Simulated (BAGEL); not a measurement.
# UHF/3-21G (density fitting with qzvpp-jkfit) run of NCO (SMILES [N]=C=O)

What is the electronic atomisation energy of NCO at UHF/3-21G (density fitting with qzvpp-jkfit)? 

Program for the calculation: BAGEL 1.2.2.

18 further runs of the same task are left out: 2 that didn't finish, 16 set aside as unsound or not needed.

**The experiment to reproduce.**

From NIST CCCBDB, for the gas: dipole moment 0.64 D.

The runs below are set against these values where they give the same quantity.

**1. The structure to begin with**

NCO has 3 atoms, charge 0, and is taken as a doublet. SMILES: `[N]=C=O`. Geometry: relaxed at PBE0-D4/def2-TZVP.

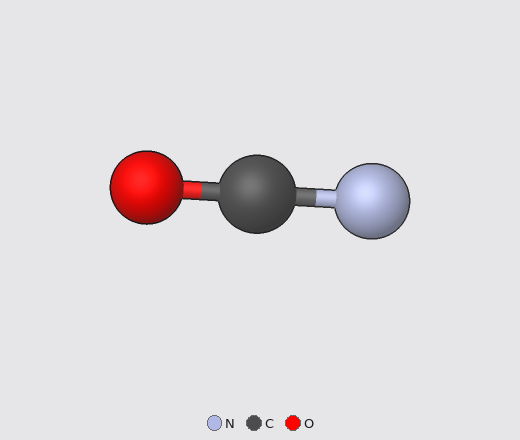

Viewed from a chosen angle; nitrogen light blue, carbon dark grey, oxygen red.

**2. A single-point energy at UHF/3-21G (density fitting with qzvpp-jkfit)**

input.json reads:

```json
{ "bagel": [

{
  "title": "molecule",
  "basis": "3-21g",
  "df_basis": "qzvpp-jkfit",
  "angstrom": true,
  "geometry": [
    { "atom": "N", "xyz": [       0.968200,       0.423100,       0.579200 ] },
    { "atom": "C", "xyz": [      -0.013800,      -0.006000,      -0.008300 ] },
    { "atom": "O", "xyz": [      -0.954400,      -0.417100,      -0.571000 ] }
  ]
},

{ "title": "uhf", "nopen": 1 },

{ "title": "print", "file": "orbitals.molden", "orbitals": true }

]}
```

Command:

```
BAGEL_NUM_THREADS=1 BAGEL input.json > input.out
```

The log of the run:

```text
* using 1 threads per process

  ===============================================================
  ===============================================================

  *** Geometry ***

  { "atom" : "N", "xyz" : [      1.829633,      0.799543,      1.094529 ] },
  { "atom" : "C", "xyz" : [     -0.026078,     -0.011338,     -0.015685 ] },
  { "atom" : "O", "xyz" : [     -1.803555,     -0.788205,     -1.079034 ] },

  Number of auxiliary basis functions:      229

  Since a DF basis is specified, we compute 2- and 3-index integrals:
    o Being stored without compression. Storage requirement is 0.001 GB

  Number of basis functions:       27
  Number of electrons      :       21

    * METHOD: MOLECULE                             0.03

  *** Open-shell HF ***

  === Nuclear Repulsion ===
    52.2688804561

      * DIIS with orbital gradients will be used.

  === UHF iteration (3-21g) ===
      0       -166.07792023          0.07699254           0.00
      1       -166.13672071          0.05501158           0.00
      2       -166.15657365          0.03917843           0.00
      3       -166.17517759          0.00407014           0.00
      4       -166.17648299          0.00265037           0.00
      5       -166.17805597          0.00214710           0.00
      6       -166.18019099          0.00116475           0.00
      7       -166.18082072          0.00022991           0.00
      8       -166.18084505          0.00011279           0.00
      9       -166.18085767          0.00006488           0.00
     10       -166.18086490          0.00003687           0.00
     11       -166.18087257          0.00001924           0.00
     12       -166.18087564          0.00001651           0.00
     13       -166.18087828          0.00001428           0.00
     14       -166.18088533          0.00000506           0.00
     15       -166.18088556          0.00000281           0.00
     16       -166.18088557          0.00000225           0.00
     17       -166.18088556          0.00000187           0.00
     18       -166.18088554          0.00000174           0.00
     19       -166.18088555          0.00000140           0.00
     20       -166.18088558          0.00000065           0.00
     21       -166.18088558          0.00000024           0.00
     22       -166.18088558          0.00000020           0.00
     23       -166.18088558          0.00000005           0.00
     24       -166.18088558          0.00000007           0.00
     25       -166.18088558          0.00000001           0.00
    * SCF iteration converged.

    * S^2 (UHF) is 0.8916

    * Permanent dipole moment:
           (    0.302062,     0.131956,     0.180726) a.u.

    * METHOD: UHF                                  0.15

    * METHOD: PRINT                                0.00

  ===============================================================
```

It took 0.3 s on 1 thread of Arm Neoverse V1, shared host.

**3. The C atom at the same level**

calc.json reads:

```json
{ "bagel": [

{
  "title": "molecule",
  "basis": "3-21g",
  "df_basis": "qzvpp-jkfit",
  "angstrom": true,
  "geometry": [
    { "atom": "C", "xyz": [       0.000000,       0.000000,       0.000000 ] }
  ]
},

{
  "title": "uhf",
  "nopen": 2
},

{
  "title": "print",
  "file": "orbitals.molden",
  "orbitals": true
}

]}
```

Run the same way, it converges to -37.48108 Eh (log not shown).

**4. The N atom, same level**

job.json reads:

```json
{ "bagel": [

{
  "title": "molecule",
  "basis": "3-21g",
  "df_basis": "qzvpp-jkfit",
  "angstrom": "true",
  "geometry": [
    { "atom": "N", "xyz": [       0.000000,       0.000000,       0.000000 ] }
  ]
},

{
  "title": "uhf",
  "nopen": 3
},

{
  "title": "print",
  "file": "orbitals.molden",
  "orbitals": "true"
}

]}
```

Run the same way, it converges to -54.10535 Eh (log not shown).

**5. The O atom at the same level**

hf.json reads:

```json
{ "bagel": [

{
  "title": "molecule",
  "basis": "3-21g",
  "df_basis": "qzvpp-jkfit",
  "angstrom": true,
  "geometry": [
    { "atom": "O", "xyz": [    0.000000,    0.000000,    0.000000 ] }
  ]
},
{
  "title": "uhf",
  "nopen": 2
},
{
  "title": "print",
  "file": "orbitals.molden",
  "orbitals": true
}

]}
```

Run the same way, it converges to -74.39351 Eh (log not shown).

**6. What came out**

At UHF/3-21G (density fitting with qzvpp-jkfit):

```
                     quantity          value
       molecule: total energy  -166.18089 Eh
      molecule: dipole moment         0.96 D
               molecule: ⟨S²⟩          0.892
         C atom: total energy   -37.48108 Eh
        C atom: dipole moment         0.00 D
                 C atom: ⟨S²⟩          2.001
         N atom: total energy   -54.10535 Eh
        N atom: dipole moment         0.00 D
                 N atom: ⟨S²⟩          3.752
         O atom: total energy   -74.39351 Eh
        O atom: dipole moment         0.00 D
                 O atom: ⟨S²⟩          2.001
electronic atomisation energy       5.468 eV
```

What this shows: Taking the molecule apart into free atoms costs 5.47 eV (528 kJ/mol), before zero-point energy and without spin-orbit coupling. Hartree–Fock lacks the correlation of the bonding pairs, which as a rule makes this value much too low; in minimal bases other errors can mask that. The basis has no polarisation functions, which makes bonds too weak. ⟨S²⟩ (molecule) is 0.89 where a pure doublet has 0.75: the reference is spin-contaminated. The measured dipole moment is 0.64 D (NIST CCCBDB); the computed value is 0.32 D (49 %) too high.
